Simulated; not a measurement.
# B₂H₃S (charge −1): geometry relaxation

System: B₂H₃S, charge −1.
Method: RKS PBE0-D4/def2-TZVPD.

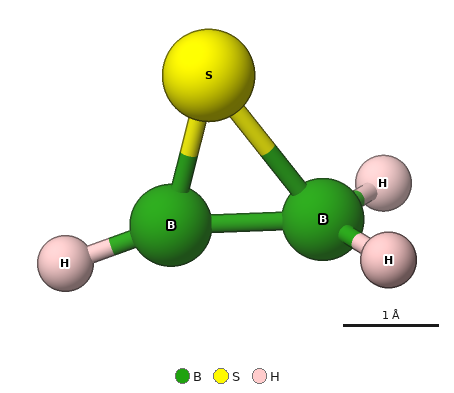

The starting structure (ball-and-stick view, seen at a tilt).

**The input**
```yaml
crystal:
  periodic: [false, false, false]
  atoms:
    - {symbol: B, position_ang: [-0.351760, 0.090790, -0.621490]}
    - {symbol: B, position_ang: [0.657710, -0.413530, 0.512980]}
    - {symbol: S, position_ang: [-0.340170, 0.802740, 1.308780]}
    - {symbol: H, position_ang: [-0.089590, 0.983810, -1.393330]}
    - {symbol: H, position_ang: [-1.407210, -0.449890, -0.860040]}
    - {symbol: H, position_ang: [1.531010, -1.013910, 1.053090]}
basis:
  gaussian: {orbitals: def2-TZVPD}
total_charge: -1
hamiltonian: {xc: pbe0, dispersion: d4}
relax: {f_tol: 0.005, max_steps: 200}
```

Machine: 2 threads of Arm Neoverse V1, 23 GiB of memory available, shared host.

Launch command:
```bash
dft run in.yaml --threads 2 --pin off --events-out ev --progress --plain --max-ram 4352MiB
```

**The program's output**
```
Functional definition: PBE0
  name "PBE0"
  cite "Adamo & Barone, J. Chem. Phys. 110, 6158 (1999) doi:10.1063/1.478522"
  cite "Perdew, Burke & Ernzerhof, Phys. Rev. Lett. 77, 3865 (1996) doi:10.1103/PhysRevLett.77.3865"
  parent pbe
  parameter a = 0.25
  parameter kappa = 0.804
  parameter beta = 0.06672455060314922
  exchange = (1 - a)*pbe_x(kappa = kappa, mu = beta*pi^2/3) + a*exact_x
  correlation = pbe_c(beta = beta)
798 factors; their error is unknown
mean field evaluation 1: about -12229.8181 eV, gradient 3.1e1 eV
mean field evaluation 2: about -12225.7085 eV, gradient 4.7e1 eV
mean field evaluation 4: about -12232.9580 eV, gradient 1.9e0 eV
mean field evaluation 8: about -12232.9913 eV, gradient 2.5e-2 eV
mean field -12232.99129310 eV, -449.5541382022 hartree, gradient 4.9e-5 eV, S^2 0.000000; 0 other end points of the search recorded, 0 dependent functions left out
the calculation of the forces begins
reference -12232.99133554 eV, -449.5541397617 hartree; 15, 15 occupied and 132, 132 virtual orbitals, 798 factors
relax step   1: F+E_penalty+E_count = -12233.09350777 eV  Δ(F+E_penalty+E_count) = +0.000e0 eV  max|allowed force component| = 7.136e-1 eV/Å  Δτ_max = 0.0000 Å  (29 SCF iters, accepted)
these checks for a lower state are left out or cut short: starts, cluster_reference, orbital_swaps, neighbouring_geometries, increment
798 factors; their error is unknown
mean field evaluation 16: about -12232.9620 eV, gradient 5.8e0 eV
mean field -12233.02944057 eV, -449.5555400958 hartree, gradient 1.6e-5 eV, S^2 0.000000; 0 other end points of the search recorded, 0 dependent functions left out
the calculation of the forces begins
reference -12233.02948304 eV, -449.5555416564 hartree; 15, 15 occupied and 132, 132 virtual orbitals, 798 factors
relax step   2: F+E_penalty+E_count = -12233.13161918 eV  Δ(F+E_penalty+E_count) = -3.811e-2 eV  max|allowed force component| = 4.137e-1 eV/Å  Δτ_max = 0.0676 Å  (32 SCF iters, accepted)
these checks for a lower state are left out or cut short: starts, cluster_reference, orbital_swaps, neighbouring_geometries, increment
798 factors; their error is unknown
mean field -12233.04058560 eV, -449.5559496682 hartree, gradient 2.1e-5 eV, S^2 0.000000; 0 other end points of the search recorded, 0 dependent functions left out
the calculation of the forces begins
reference -12233.04062797 eV, -449.5559512252 hartree; 15, 15 occupied and 132, 132 virtual orbitals, 798 factors
relax step   3: F+E_penalty+E_count = -12233.14277897 eV  Δ(F+E_penalty+E_count) = -1.116e-2 eV  max|allowed force component| = 1.507e-1 eV/Å  Δτ_max = 0.0238 Å  (33 SCF iters, accepted)
these checks for a lower state are left out or cut short: starts, cluster_reference, orbital_swaps, neighbouring_geometries, increment
798 factors; their error is unknown
mean field evaluation 32: about -12233.0398 eV, gradient 1.8e-1 eV
mean field -12233.03988636 eV, -449.5559239714 hartree, gradient 2.0e-5 eV, S^2 0.000000; 0 other end points of the search recorded, 0 dependent functions left out
the calculation of the forces begins
reference -12233.03992875 eV, -449.5559255294 hartree; 15, 15 occupied and 132, 132 virtual orbitals, 798 factors
relax step   4: F+E_penalty+E_count = -12233.14204706 eV  Δ(F+E_penalty+E_count) = +7.319e-4 eV  max|allowed force component| = 1.516e-1 eV/Å  Δτ_max = 0.0149 Å  (32 SCF iters, rejected (line search))
these checks for a lower state are left out or cut short: starts, cluster_reference, orbital_swaps, neighbouring_geometries, increment
798 factors; their error is unknown
mean field -12233.04190246 eV, -449.5559980619 hartree, gradient 2.0e-5 eV, S^2 0.000000; 0 other end points of the search recorded, 0 dependent functions left out
the calculation of the forces begins
reference -12233.04194479 eV, -449.5559996172 hartree; 15, 15 occupied and 132, 132 virtual orbitals, 798 factors
relax step   5: F+E_penalty+E_count = -12233.14408190 eV  Δ(F+E_penalty+E_count) = -1.303e-3 eV  max|allowed force component| = 2.017e-2 eV/Å  Δτ_max = 0.0073 Å  (33 SCF iters, accepted)
these checks for a lower state are left out or cut short: starts, cluster_reference, orbital_swaps, neighbouring_geometries, increment
798 factors; their error is unknown
mean field -12233.04199455 eV, -449.5560014461 hartree, gradient 2.0e-5 eV, S^2 0.000000; 0 other end points of the search recorded, 0 dependent functions left out
the calculation of the forces begins
reference -12233.04203686 eV, -449.5560030010 hartree; 15, 15 occupied and 132, 132 virtual orbitals, 798 factors
relax step   6: F+E_penalty+E_count = -12233.14417531 eV  Δ(F+E_penalty+E_count) = -9.341e-5 eV  max|allowed force component| = 1.144e-2 eV/Å  Δτ_max = 0.0038 Å  (33 SCF iters, accepted)
these checks for a lower state are left out or cut short: starts, cluster_reference, orbital_swaps, neighbouring_geometries, increment
798 factors; their error is unknown
mean field -12233.04200257 eV, -449.5560017409 hartree, gradient 2.2e-5 eV, S^2 0.000000; 0 other end points of the search recorded, 0 dependent functions left out
the calculation of the forces begins
reference -12233.04204488 eV, -449.5560032956 hartree; 15, 15 occupied and 132, 132 virtual orbitals, 798 factors
relax step   7: F+E_penalty+E_count = -12233.14418611 eV  Δ(F+E_penalty+E_count) = -1.080e-5 eV  max|allowed force component| = 1.980e-3 eV/Å  Δτ_max = 0.0009 Å  (26 SCF iters, accepted)
798 factors; their error is unknown
mean field evaluation 64: about -12233.0192 eV, gradient 7.9e-2 eV
```

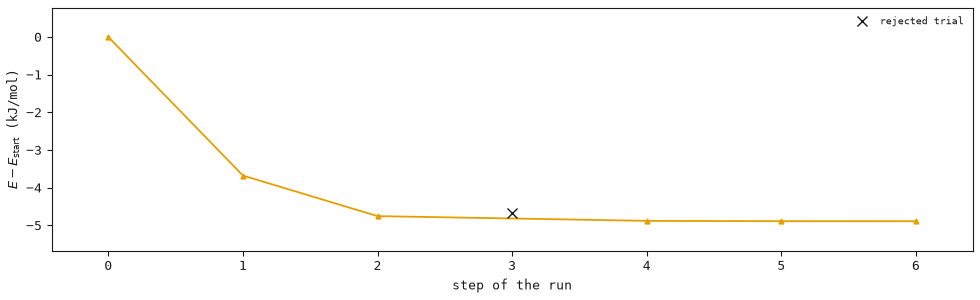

Progress of the relaxation, step by step (the first geometry is step 0 here and step 1 in the log).

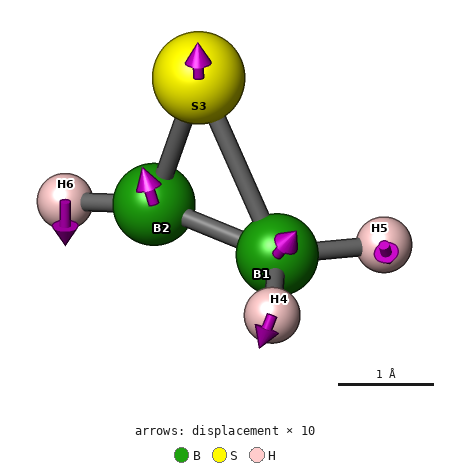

The starting structure with the displacements as pink arrows, magnified 10 times (ball-and-stick view, seen at a tilt). The two geometries are laid on each other by the best rigid fit. After 6 geometry steps the energy has fallen by 4.89 kJ/mol. Largest force component: 0.71 eV/Å at the start, 0.002 eV/Å at the end. The line search rejected the trial step at point 3 (counted from 0) and went back. The atom that moves furthest after the best rigid fit is H6 (0.053 Å). Largest moves by element: H 0.053 Å, B 0.045 Å, S 0.042 Å. Among the contacts that change: B1–B2 1.600 → 1.641 Å, B1–S3 2.057 → 2.076 Å, B2–H6 1.189 → 1.202 Å, B1–H4 1.209 → 1.216 Å. Among the angles that change: S3–B2–H6 124.0° → 128.9°, B1–B2–H6 160.8° → 156.2°, S3–B1–H4 110.0° → 112.5°. (Atoms are counted from 1 in the order of the input.)

```
mean field -12233.04200257 eV, -449.5560017409 hartree, gradient 2.1e-5 eV, S^2 0.000000; 1 other end points of the search recorded, 0 dependent functions left out
the calculation of the forces begins
reference -12233.04204488 eV, -449.5560032956 hartree; 15, 15 occupied and 132, 132 virtual orbitals, 798 factors
Total energy: -12233.14422841 eV, -449.5597584712 hartree
Atom 0 at    -0.382103     0.122380    -0.612709 Å, force     0.000654     0.000086    -0.000372 eV/Å
Atom 1 at     0.652944    -0.394084     0.551431 Å, force    -0.000596    -0.001980     0.001506 eV/Å
Atom 2 at    -0.354935     0.826294     1.339785 Å, force     0.000771     0.000808     0.000287 eV/Å
Atom 3 at    -0.062542     0.974926    -1.419319 Å, force    -0.000850     0.000708    -0.000294 eV/Å
Atom 4 at    -1.403856    -0.483463    -0.874488 Å, force     0.000214    -0.000437    -0.000621 eV/Å
Atom 5 at     1.550481    -1.046042     1.015289 Å, force    -0.000192     0.000815    -0.000507 eV/Å
Dipole moment:     0.083419     0.062563     0.372958 e Å
```

**Trajectory as extended XYZ (Å, eV, eV/Å), 7 frames, from step=1 to step=7**
```
6
Properties=species:S:1:pos:R:3:forces:R:3 step=1 energy=-12233.09351
B    -0.3518    0.0908   -0.6215   -0.7136   0.4639  -0.4923
B     0.6577   -0.4135    0.5130    0.4362  -0.1555   0.6438
S    -0.3402    0.8027    1.3088   -0.1219   0.1943   0.2347
H    -0.0896    0.9838   -1.3933    0.1832   0.0085  -0.2071
H    -1.4072   -0.4499   -0.8600   -0.0451  -0.2408  -0.1039
H     1.5310   -1.0139    1.0531    0.2613  -0.2704  -0.0752
6
Properties=species:S:1:pos:R:3:forces:R:3 step=2 energy=-12233.13162
B    -0.3915    0.1380   -0.5940   -0.1021  -0.0581  -0.4137
B     0.6477   -0.3947    0.5351    0.2099  -0.0832   0.3223
S    -0.3392    0.8188    1.3602   -0.1279   0.0882  -0.0911
H    -0.0610    0.9614   -1.4318   -0.0280   0.0577   0.1327
H    -1.3959   -0.4890   -0.8894   -0.0083   0.0721   0.1247
H     1.5398   -1.0346    1.0199    0.0566  -0.0766  -0.0749
6
Properties=species:S:1:pos:R:3:forces:R:3 step=3 energy=-12233.14278
B    -0.3839    0.1257   -0.6080   -0.0598   0.0015  -0.1507
B     0.6553   -0.3998    0.5436    0.0333   0.0209   0.1287
S    -0.3497    0.8217    1.3389   -0.0122   0.0043  -0.0140
H    -0.0662    0.9759   -1.4225   -0.0019  -0.0261   0.0543
H    -1.4060   -0.4817   -0.8785    0.0397   0.0220   0.0367
H     1.5504   -1.0417    1.0264    0.0009  -0.0227  -0.0549
6
Properties=species:S:1:pos:R:3:forces:R:3 step=4 energy=-12233.14205 accepted=F
B    -0.3830    0.1210   -0.6185    0.0415   0.0024   0.1065
B     0.6498   -0.3943    0.5433   -0.0455   0.0941   0.1472
S    -0.3524    0.8285    1.3518    0.0561  -0.1071  -0.1516
H    -0.0586    0.9730   -1.4181   -0.0122   0.0481  -0.0510
H    -1.4012   -0.4866   -0.8729   -0.0627  -0.0092  -0.0299
H     1.5455   -1.0417    1.0144    0.0228  -0.0283  -0.0211
6
Properties=species:S:1:pos:R:3:forces:R:3 step=5 energy=-12233.14408
B    -0.3830    0.1229   -0.6135    0.0138  -0.0083   0.0100
B     0.6540   -0.3961    0.5490   -0.0062   0.0107   0.0179
S    -0.3531    0.8244    1.3388   -0.0056   0.0043  -0.0039
H    -0.0636    0.9760   -1.4195   -0.0005   0.0003  -0.0020
H    -1.4049   -0.4827   -0.8747   -0.0005  -0.0009  -0.0018
H     1.5507   -1.0446    1.0198   -0.0011  -0.0061  -0.0202
6
Properties=species:S:1:pos:R:3:forces:R:3 step=6 energy=-12233.14417
B    -0.3825    0.1226   -0.6131    0.0103  -0.0051   0.0114
B     0.6531   -0.3948    0.5509   -0.0079   0.0107   0.0028
S    -0.3546    0.8263    1.3393    0.0032  -0.0053  -0.0034
H    -0.0627    0.9755   -1.4190   -0.0014   0.0007  -0.0039
H    -1.4039   -0.4837   -0.8743   -0.0031   0.0004  -0.0032
H     1.5506   -1.0459    1.0162   -0.0010  -0.0013  -0.0038
6
Properties=species:S:1:pos:R:3:forces:R:3 step=7 energy=-12233.14419
B    -0.3821    0.1224   -0.6127    0.0007   0.0001  -0.0004
B     0.6529   -0.3941    0.5514   -0.0006  -0.0020   0.0015
S    -0.3549    0.8263    1.3398    0.0008   0.0008   0.0003
H    -0.0625    0.9749   -1.4193   -0.0008   0.0007  -0.0003
H    -1.4039   -0.4835   -0.8745    0.0002  -0.0004  -0.0006
H     1.5505   -1.0460    1.0153   -0.0002   0.0008  -0.0005
```

**Summary**

```tsv
quantity	value
outcome	converged
total energy	−12233.1442 eV
mean-field energy	−12233.0420 eV
dispersion energy	−0.1022 eV
SCF solution under orbital rotations	stable
largest force (length of the vector) at the end	0.003 eV/Å
wall time	23 s (CPU time 42 s)
peak memory	0.24 GiB
```
